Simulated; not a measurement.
# Which axis? Three views of TlAgTe

TlAgTe (space group Pnma, No. 62), a = 8.616 Å, b = 4.752 Å and c = 7.563 Å. This is the relaxed structure, by LDA.

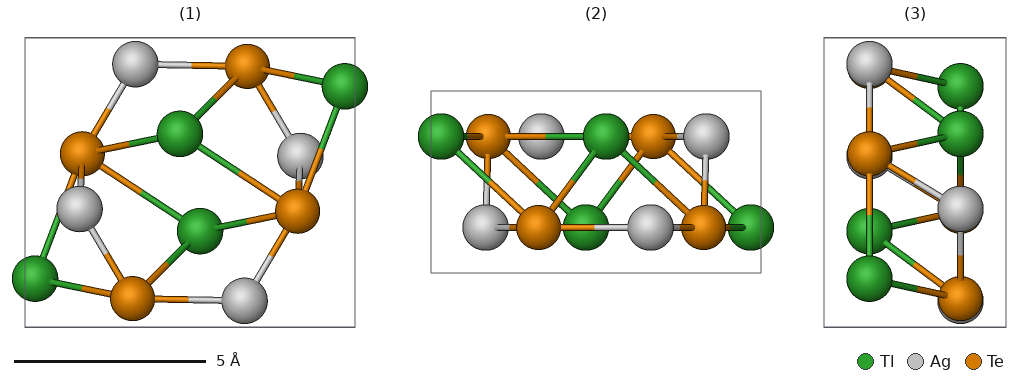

**Panel (1) looks down which axis?** Down b: its outline is spanned by a and c (8.62 by 7.56 Å), which the scale bar confirms.

**Panel (2) looks down which axis?** Down c: its outline is spanned by a and b (8.62 by 4.75 Å), which the scale bar confirms.

**Panel (3) looks down which axis?** Down a: its outline is spanned by b and c (4.75 by 7.56 Å), which the scale bar confirms.

The relaxed cell's volume is 6.0 % smaller than the measured one.

Cost of the run (cell relaxation, LDA, TlAgTe, 12 atoms, k-mesh 4×7×5, cutoff 420 eV): 3.2 min of wall time on 4 threads of Arm Neoverse V1, shared host.
